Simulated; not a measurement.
# ZnSe: a line through an energy map

One line of a two-coordinate grid on ZnSe (F-43m, No. 216; 2 atoms in the cell): equal normal strain along x, y and z is varied, at amplitude of mode 4 (218 cm⁻¹) = 0.000 Å.

Method: DFT LDA, scalar-relativistic, plane waves, PAW.

2 further runs of the same task are left out: 2 set aside as unsound or not needed.

**1. The structure to begin with**

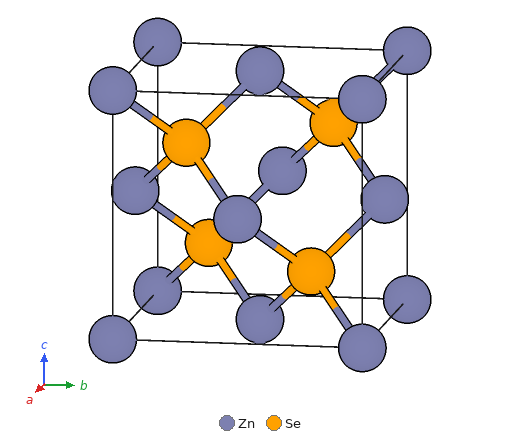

The starting structure, seen slightly off an axis (zinc blue, selenium orange). Atoms on the faces are drawn again on the opposite ones. The cell drawn here is the conventional one.

Coordinates:

```
Zn Se
1.0
     0.00000    2.78361    2.78361
     2.78361    0.00000    2.78361
     2.78361    2.78361    0.00000
Zn Se
1 1
Direct
  0.00000 0.00000 0.00000
  0.75000 0.75000 0.75000
```

This cell was relaxed beforehand with the same method: volume 21.57 Å³/atom, gap on the mesh 1.25 eV.

**2. What is varied**

The energy is mapped over a normal mode and a strain (zone-centre modes of the cell shown).

First coordinate, amplitude of mode 4 (218 cm⁻¹), largest displacement in the unstrained cell: 7 values from −0.076 Å. Second coordinate, equal normal strain along x, y and z: 7 values from −2.50 %.

Nothing else is relaxed (the pattern is fixed in fractional coordinates). Energies count from the relaxed high-symmetry cell. Points are written as (first, second).

The modes come from a phonon run on the reference cell, made beforehand.

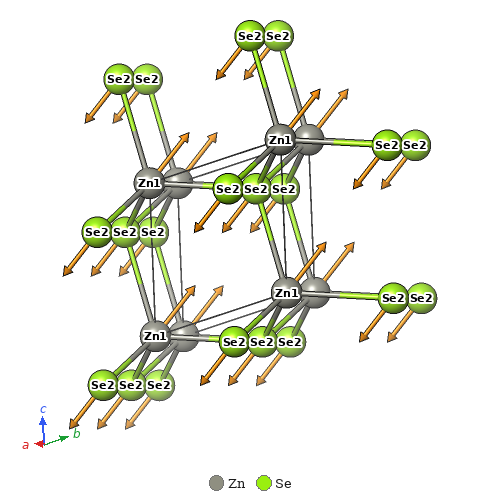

The reference structure; orange arrows give the pattern of the mode.

The patterns, per unit of each coordinate (Å):

```
atom      x1     y1     z1
 Zn1   1.000  0.000  0.000
 Se2  -0.828  0.000  0.000
```

**3. Point (0.000 Å, −2.50 %)**

input.yaml reads:

```yaml
crystal:
  lattice:
    - [0.0, 2.7140194236, 2.7140194236]
    - [2.7140194236, 0.0, 2.7140194236]
    - [2.7140194236, 2.7140194236, 0.0]
  atoms:
    - { symbol: Zn, position: [0.0, 0.0, 0.0] }
    - { symbol: Se, position: [0.75, 0.75, 0.75] }
basis:
  ecutwfc: 520.0
kpoints:
  mp_grid: { grid: [8, 8, 8] }
hamiltonian:
  xc: lda
  pseudopotentials: { kind: paw, paw: { folder: soft_1 } }
scf:
  occupations: { method: gaussian, width: 0.05 }
output:
  forces: true
  stress: true
  eigenvalues: true
```

Started as:

```sh
$ dft run input.yaml --threads 1 --pin off --max-ram 2048MiB --backend cpu --events-out ev --progress --plain --runs-dir out
```

The log of the run, shortened:

```text
Warning: <dir> the record states the generating functional pbe (its physics header spells it `PBE`), which answers neither for hamiltonian.xc's functional nor for the lda family's — results may be inconsistent (PPs are generated against a specific XC)
[...]
Warning: RAYON_NUM_THREADS=1 ignored (pool sized by the plan → 1); use --threads N
[...]
Pseudopotentials: kind: paw
Pseudopotential: Zn, paw, valence charge 12, recommended cutoff 420 eV (normal), <dir>
Pseudopotential: Se, paw, valence charge 16, recommended cutoff 420 eV (normal), <dir>
Functional definition: SPW92
[...]
Crystal: 2 atoms, lattice volume = 39.982 Å³
Basis set: ecut = 520 eV, 1067 PW (Γ)
Bands: 18, of which v1, the nominal top of the filled ones, is band 14 counted from 1 (13 counted from 0)
Symmetry: 24 space group operations
Space group: F-43m (ITA 216), of the structure as read, at distance tolerance 3.4e-5 Å
k-points: 29 of 512 (time reversal used)
[...]
SCF iter   1: F=—  HF=-8631.129635 eV  |F-HF|=—  |Δ(HF+E_count)|=         —  Δρ=6.09e-2  dr2=9.32e-1  ethr=3.10e-3  ⟨swp⟩=6.1  Hψ=2957  notcnv=0
[...]
SCF iter   8: F=-8630.803573 eV  HF=-8630.803573 eV  |F-HF|=1.53e-8  |Δ(HF+E_count)|=   1.16e-7  Δρ=9.65e-6  dr2=1.96e-8  ethr=3.57e-10  ⟨swp⟩=5.8  Hψ=2335  notcnv=0
[...]
SCF converged after 8 iterations
Free energy (F): -8630.803573 eV
[...]
E sigma→0 (E₀):  -8630.803573 eV
Fermi energy:    8.876356 eV
[...]
--- Forces (eV/Å), atoms counted from 1 ---
  atom   1  Zn    -0.00000000     0.00000000     0.00000000
  atom   2  Se     0.00000000    -0.00000000     0.00000000
[...]
--- Stress (GPa, compression-positive) ---
        6.475278      -0.000000      -0.000000
        0.000000       6.475278       0.000000
        0.000000       0.000000       6.475278
  P = ⅓ Tr σ = 6.4753 GPa (64.753 kbar)
--- Band table (eV; the first three rows and the last of 29) ---
  k-point 0: bands = ["-39.2684", "-39.2684", "-39.2684", "-39.2613", "-39.2613", "-6.1602", "0.8733", "0.8733", "0.8733", "1.3614", "1.3614", "8.0897", "8.0897", "8.0897", "9.6613", "13.7429", "13.7429", "13.7429"]
[...]
```

Wall time 6.6 s (1 thread of Arm Neoverse N1, shared host); peak memory 0.31 GiB.

That is 59 meV from the zero.

**4. Point (0.000 Å, −1.67 %)**

Edit input.yaml of step 3 so:

```diff
@@ -2,5 +2,5 @@
   lattice:
-    - [0.0, 2.7140194236, 2.7140194236]
-    - [2.7140194236, 0.0, 2.7140194236]
-    - [2.7140194236, 2.7140194236, 0.0]
+    - [0.0, 2.7371233838, 2.7371233838]
+    - [2.7371233838, 0.0, 2.7371233838]
+    - [2.7371233838, 2.7371233838, 0.0]
   atoms:
```

Started as:

```sh
$ dft run input.yaml --threads 1 --pin off --max-ram 2048MiB --backend cpu --events-out ev --progress --plain --runs-dir out
```

The log of the run, shortened:

```text
[...]
SCF converged after 8 iterations
Free energy (F): -8630.837279 eV
[...]
E sigma→0 (E₀):  -8630.837279 eV
Fermi energy:    8.431460 eV
[...]
--- Forces (eV/Å), atoms counted from 1 ---
  atom   1  Zn    -0.00000000    -0.00000000     0.00000000
  atom   2  Se     0.00000000    -0.00000000     0.00000000
[...]
--- Stress (GPa, compression-positive) ---
        4.065435      -0.000000      -0.000000
       -0.000000       4.065435       0.000000
       -0.000000       0.000000       4.065435
  P = ⅓ Tr σ = 4.0654 GPa (40.654 kbar)
--- Band table (eV; the first three rows and the last of 29) ---
  k-point 0: bands = ["-39.5924", "-39.5924", "-39.5924", "-39.5859", "-39.5859", "-6.3538", "0.6075", "0.6075", "0.6075", "1.0688", "1.0688", "7.7000", "7.7000", "7.7000", "9.1611", "13.3701", "13.3701", "13.3701"]
[...]
```

Wall time 6.4 s (1 thread of Arm Neoverse N1, shared host); peak memory 0.32 GiB.

On the map this point reads 26 meV.

**5. Grid point (0.000 Å, −0.83 %)**

Edit input.yaml of step 4 so:

```diff
@@ -2,5 +2,5 @@
   lattice:
-    - [0.0, 2.7371233838, 2.7371233838]
-    - [2.7371233838, 0.0, 2.7371233838]
-    - [2.7371233838, 2.7371233838, 0.0]
+    - [0.0, 2.760505705, 2.760505705]
+    - [2.760505705, 0.0, 2.760505705]
+    - [2.760505705, 2.760505705, 0.0]
   atoms:
```

Started as:

```sh
$ dft run input.yaml --threads 1 --pin off --max-ram 2048MiB --backend cpu --events-out ev --progress --plain --runs-dir out
```

The log of the run, shortened:

```text
[...]
SCF converged after 8 iterations
Free energy (F): -8630.856850 eV
[...]
E sigma→0 (E₀):  -8630.856850 eV
Fermi energy:    7.996925 eV
[...]
--- Forces (eV/Å), atoms counted from 1 ---
  atom   1  Zn    -0.00000000    -0.00000000    -0.00000000
  atom   2  Se     0.00000000    -0.00000000    -0.00000000
[...]
--- Stress (GPa, compression-positive) ---
        1.898511      -0.000000      -0.000000
        0.000000       1.898511       0.000000
       -0.000000       0.000000       1.898511
  P = ⅓ Tr σ = 1.8985 GPa (18.985 kbar)
--- Band table (eV; the first three rows and the last of 29) ---
  k-point 0: bands = ["-39.9101", "-39.9101", "-39.9101", "-39.9042", "-39.9042", "-6.5446", "0.3443", "0.3443", "0.3443", "0.7796", "0.7796", "7.3199", "7.3199", "7.3199", "8.6719", "13.0044", "13.0044", "13.0044"]
[...]
```

It took 7 s on 1 thread of Arm Neoverse N1, shared host; peak memory 0.32 GiB.

That is 6 meV from the zero.

**6. The run at (0.000 Å, 0.83 %)**

Edit input.yaml of step 5 so:

```diff
@@ -2,5 +2,5 @@
   lattice:
-    - [0.0, 2.760505705, 2.760505705]
-    - [2.760505705, 0.0, 2.760505705]
-    - [2.760505705, 2.760505705, 0.0]
+    - [0.0, 2.8067136254, 2.8067136254]
+    - [2.8067136254, 0.0, 2.8067136254]
+    - [2.8067136254, 2.8067136254, 0.0]
   atoms:
```

Started as:

```sh
$ dft run input.yaml --threads 1 --pin off --max-ram 2048MiB --backend cpu --events-out ev --progress --plain --runs-dir out
```

The log of the run, shortened:

```text
[...]
SCF converged after 8 iterations
Free energy (F): -8630.857205 eV
[...]
E sigma→0 (E₀):  -8630.857205 eV
Fermi energy:    7.182644 eV
[...]
--- Forces (eV/Å), atoms counted from 1 ---
  atom   1  Zn    -0.00000000     0.00000000    -0.00000000
  atom   2  Se     0.00000000     0.00000000     0.00000000
[...]
--- Stress (GPa, compression-positive) ---
       -1.681246       0.000000      -0.000000
        0.000000      -1.681246       0.000000
       -0.000000       0.000000      -1.681246
  P = ⅓ Tr σ = -1.6812 GPa (-16.812 kbar)
--- Band table (eV; the first three rows and the last of 29) ---
  k-point 0: bands = ["-40.5088", "-40.5088", "-40.5088", "-40.5039", "-40.5039", "-6.9075", "-0.1592", "-0.1592", "-0.1592", "0.2278", "0.2278", "6.6089", "6.6089", "6.6089", "7.7540", "12.3147", "12.3147", "12.3147"]
[...]
```

Wall time 6.8 s (1 thread of Arm Neoverse N1, shared host); peak memory 0.32 GiB.

Energy on the map's scale: 6 meV.

**7. Changing settings: xc_grid 4, scf.algorithm density_mixing, ecutwfc left out**

Edit input.yaml of step 6 so:

```diff
@@ -9,3 +9,3 @@
 basis:
-  ecutwfc: 520.0
+  xc_grid: 4
 kpoints:
@@ -17,5 +17,6 @@
   occupations: { method: gaussian, width: 0.05 }
+  algorithm: density_mixing
 output:
   forces: true
+  eigenvalues: true
   stress: true
-  eigenvalues: true
```

Started as:

```sh
$ dft run input.yaml --threads 1 --pin off --max-ram 2048MiB --backend cpu --events-out ev --progress --plain --runs-dir out
```

The log of the run:

```text
Warning: <dir> the record states the generating functional pbe (its physics header spells it `PBE`), which answers neither for hamiltonian.xc's functional nor for the lda family's — results may be inconsistent (PPs are generated against a specific XC)
Warning: <dir> the record states the generating functional pbe (its physics header spells it `PBE`), which answers neither for hamiltonian.xc's functional nor for the lda family's — results may be inconsistent (PPs are generated against a specific XC)
Warning: RAYON_NUM_THREADS=1 ignored (pool sized by the plan → 1); use --threads N
Engine: dft, aarch64-unknown-linux-gnu
Pseudopotentials: kind: paw
Pseudopotential: Zn, paw, valence charge 12, recommended cutoff 420 eV (normal), <dir>
Pseudopotential: Se, paw, valence charge 16, recommended cutoff 420 eV (normal), <dir>
Functional definition: SPW92
  exchange = slater_x
  correlation = pw_c
Crystal: 2 atoms, lattice volume = 44.221 Å³
Basis set: ecut = 420 eV, 869 PW (Γ), exchange–correlation on 108×108×108 points (64 copies of the dense FFT grid, shifted against one another)
Bands: 18, of which v1, the nominal top of the filled ones, is band 14 counted from 1 (13 counted from 0)
Symmetry: 24 space group operations
Space group: F-43m (ITA 216), of the structure as read, at distance tolerance 3.5e-5 Å
k-points: 29 of 512 (time reversal used)
Non-local potential: Zn, projectors of the file, l = 0: 2, l = 1: 2, l = 2: 3, l = 3: 1
Non-local potential: Se, projectors of the file, l = 0: 2, l = 1: 2, l = 2: 3, l = 3: 1
PAW form: soft (Blöchl's): semilocal exchange-correlation on the pseudo side does not see the compensation charge
PAW frozen core: Zn, regenerated for the run's functional, and the local potential with it (the file was generated under x = pbe(κ = 0.804, μ = 0.2195149727645171), c = pbe(β = 0.06672455060314922))
PAW frozen core: Se, regenerated for the run's functional, and the local potential with it (the file was generated under x = pbe(κ = 0.804, μ = 0.2195149727645171), c = pbe(β = 0.06672455060314922))
PAW one-centre angular grid: Zn, 590 points (default); XC on 64 Gauss nodes
PAW one-centre angular grid: Se, 590 points (default); XC on 64 Gauss nodes
Initial density: superposition of atomic densities (chi_scale 0.1, normalization cell, long waves kept (reshape's long-wave potential 0.00 eV rms))
Initial wavefunctions: pseudopotential atomic-orbital guess
Functional: x = slater, c = lda
SCF iter   1: F=—  HF=-8631.205853 eV  |F-HF|=—  |Δ(HF+E_count)|=         —  Δρ=5.94e-2  dr2=1.00e0  ethr=3.10e-3  ⟨swp⟩=5.9  Hψ=2882  notcnv=0
preconditioner: auto → none  [insulator: Δε(μ)=1.112 eV  Ē_g=12.904 eV  σ=0.050 eV  W_gap=1.00  n_scr=14 (ndim 8)  ℏωp=23.7 eV  f_vac=0.044  D(μ)=0.00/eV (n_scr^D=0)  ε∞_Penn≈4.4]
SCF iter   2: F=—  HF=-8630.949894 eV  |F-HF|=—  |Δ(HF+E_count)|=   2.56e-1  Δρ=2.65e-2  dr2=1.94e-1  ethr=3.10e-3  ⟨swp⟩=3.0  Hψ=1208  notcnv=0
SCF iter   3: F=—  HF=-8630.862380 eV  |F-HF|=—  |Δ(HF+E_count)|=   8.75e-2  Δρ=1.15e-2  dr2=3.09e-2  ethr=6.94e-4  ⟨swp⟩=2.1  Hψ=1098  notcnv=0
SCF iter   4: F=—  HF=-8630.854386 eV  |F-HF|=—  |Δ(HF+E_count)|=   7.99e-3  Δρ=2.77e-3  dr2=1.87e-3  ethr=1.11e-4  ⟨swp⟩=2.0  Hψ=1105  notcnv=0
SCF iter   5: F=—  HF=-8630.854658 eV  |F-HF|=—  |Δ(HF+E_count)|=   2.72e-4  Δρ=1.02e-3  dr2=3.12e-4  ethr=6.67e-6  ⟨swp⟩=2.0  Hψ=897  notcnv=0
SCF iter   6: F=—  HF=-8630.854717 eV  |F-HF|=—  |Δ(HF+E_count)|=   5.94e-5  Δρ=6.45e-5  dr2=1.29e-6  ethr=1.11e-6  ⟨swp⟩=2.0  Hψ=926  notcnv=0
SCF iter   7: F=—  HF=-8630.854716 eV  |F-HF|=—  |Δ(HF+E_count)|=   1.14e-6  Δρ=2.58e-5  dr2=2.76e-7  ethr=3.57e-10  ⟨swp⟩=7.6  Hψ=3127  notcnv=0
SCF iter   8: F=-8630.854716 eV  HF=-8630.854716 eV  |F-HF|=1.38e-8  |Δ(HF+E_count)|=   1.10e-7  Δρ=8.72e-6  dr2=1.73e-8  ethr=3.57e-10  ⟨swp⟩=5.8  Hψ=2417  notcnv=0
SCF 1 converged in 8 iterations: F = -8630.854716 eV  dr2 = 1.73e-8
SCF converged after 8 iterations
Free energy (F): -8630.854716 eV
Harris-Foulkes:  -8630.854716 eV  (|F-HF|=1.38e-8)
Internal energy: -8630.854716 eV  (E = F + TS)
E sigma→0 (E₀):  -8630.854716 eV
Fermi energy:    7.183436 eV
--- Per-component energies (eV) ---
  E_band       = -392.163374
  E_kinetic    = 259.918980
  E_local      = -4806.130643  (includes V_loc(G=0)·N_el)
  E_nonlocal   = 471.894776
  E_hartree    = 2220.849519
  E_xc         = -162.766462
  E_vxc        = -142.540936  (∫ρ·V_xc dr)
  E_paw        = -3871.193266  (= ΣΔE_a)
  E_vpaw       = -617.008860  (= ΣTr[D̂ρ^β])
  E_aug_tail   = -0.000639  (compensation charges beyond the density's cutoff)
  E_ewald      = -2747.201483
  E_core_change = 3.774503  (= ΣΔE_core)
  E_smearing   = -0.000000  (= −TS)
  E_closure    = -0.000000  (closes the sum)
  Σ components = -8630.854716   (vs F -8630.854716, Δ=0.00e0)
--- Forces (eV/Å), atoms counted from 1 ---
  atom   1  Zn    -0.00000000     0.00000000    -0.00000000
  atom   2  Se     0.00000000     0.00000000     0.00000000
  max |Σ_I F_I| component: 2.05e-16 eV/Å
--- Stress (GPa, compression-positive) ---
       -1.677453      -0.000000      -0.000000
        0.000000      -1.677453       0.000000
       -0.000000       0.000000      -1.677453
  P = ⅓ Tr σ = -1.6775 GPa (-16.775 kbar)
--- Band table (eV; the first three rows and the last of 29) ---
  k-point 0: bands = ["-40.5044", "-40.5044", "-40.5044", "-40.4996", "-40.4996", "-6.9070", "-0.1571", "-0.1571", "-0.1571", "0.2301", "0.2301", "6.6100", "6.6100", "6.6100", "7.7545", "12.3155", "12.3155", "12.3155"]
  k-point 1: bands = ["-40.5044", "-40.5044", "-40.5044", "-40.4995", "-40.4995", "-6.7999", "-0.1520", "-0.1405", "-0.1405", "0.2285", "0.2285", "5.2103", "6.4478", "6.4478", "8.7905", "12.2472", "12.5797", "12.5797"]
  k-point 2: bands = ["-40.5045", "-40.5043", "-40.5043", "-40.4995", "-40.4995", "-6.5207", "-0.1040", "-0.1040", "-0.0994", "0.2298", "0.2298", "3.4193", "6.1038", "6.1038", "9.2386", "12.9684", "12.9684", "13.0902"]
  k-point 28: bands = ["-40.5045", "-40.5043", "-40.5040", "-40.4996", "-40.4994", "-5.7681", "-0.0394", "0.0589", "0.1934", "0.1980", "0.5543", "1.7177", "3.6911", "3.7750", "11.9577", "12.1813", "13.4822", "14.1737"]
```

Run time: 5.9 s. Hardware: 1 thread of Arm Neoverse N1, shared host; peak memory 0.32 GiB.

| run | ending | energy change | pressure (GPa) | gap (eV) | force (eV/Å) | cycles | time |
| --- | --- | --- | --- | --- | --- | --- | --- |
| step 6 | converged | 0 | -1.7 | 1.15 | 0.00 | 8 | 6.8 s |
| variant | converged | +1.2 meV/atom | -1.7 | 1.14 | 0.00 | 8 | 5.9 s |

Changing the numerical grids, solver and cutoff moves the energy by +1.2 meV/atom.

(Part 1 of 2 ends here.)
